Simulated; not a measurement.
# K₂PtCl₄ seen along its three axes

K₂PtCl₄ (space group P4/mmm, No. 123); a = 7.030 Å and c = 4.127 Å. This is the relaxed structure, by r²SCAN.

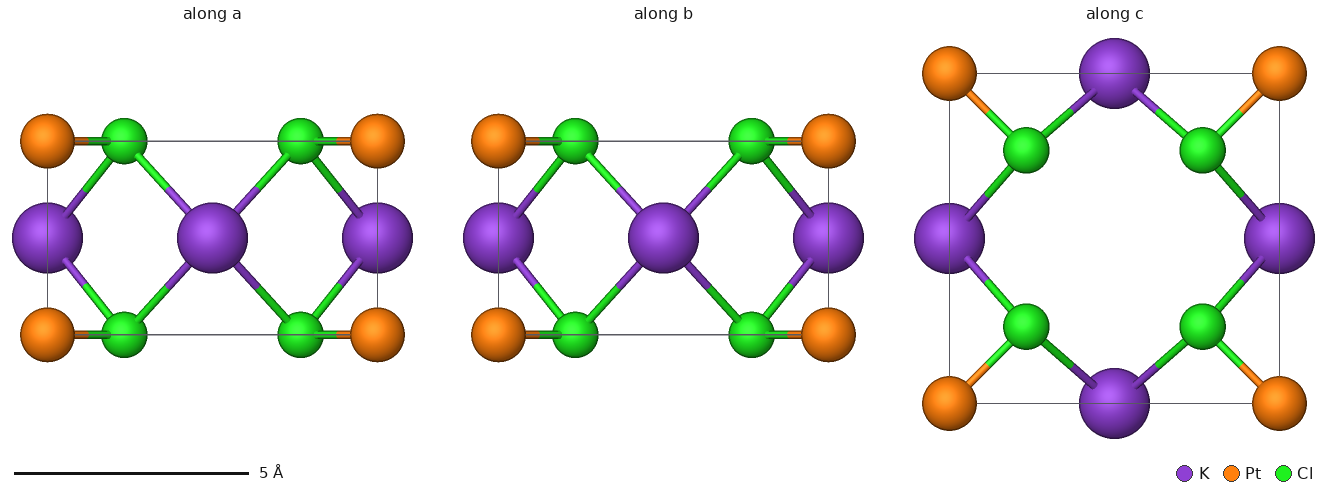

Down c the outline of the cell is a square, 7.03 Å on a side. The other two views show the cell's height c = 4.13 Å.

Atoms that lie behind one another merge in such a view: the 20 balls drawn show at 11 places down a, 11 places down b and 12 places down c.

The run (cell relaxation, r2SCAN, K2PtCl4, 7 atoms, k-mesh 4×4×6, cutoff 500 eV) took 11 s on 4 threads of AMD EPYC 9R45 (Zen 5), shared host.
